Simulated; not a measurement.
# Band structure of TaN, by shell

TaN (space group P6̄2m, No. 189), with a = 5.196 Å and c = 2.911 Å. Computed with LDA (a plane-wave cutoff of 420 eV and 6 × 6 × 12 k-points). The size of the dots shows how much of each state lies on each shell, as shares of the weight projected on atoms.

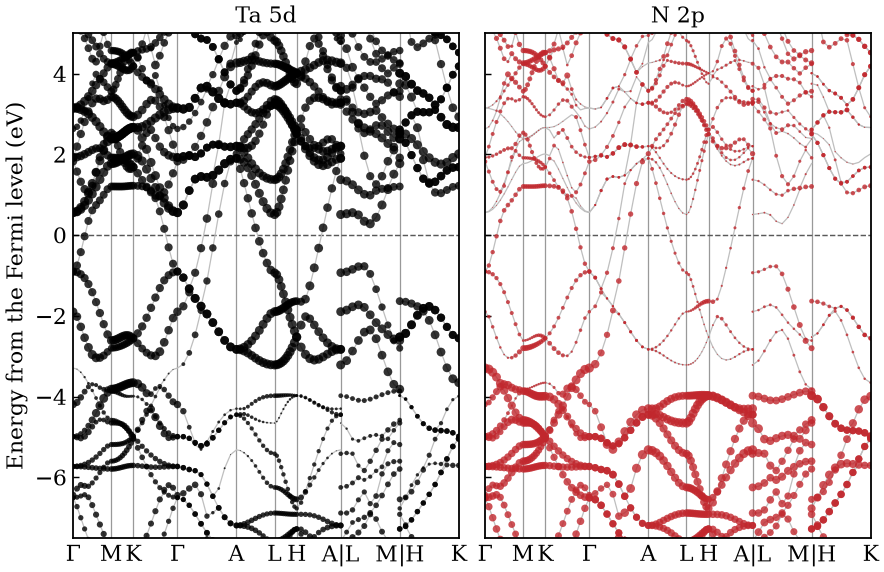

Within 0.3 eV of the Fermi level the states on these lines have 86 % of their weight on Ta 5d and 14 % on N 2p. Spin–orbit coupling is left out; with Ta in the crystal it would split and shift some of these bands, gaps included.

Measured cost: 16 s on 4 threads of Arm Neoverse V1, shared host (SCF and bands, LDA, TaN, 6 atoms, k-mesh 6×6×12, cutoff 420 eV).
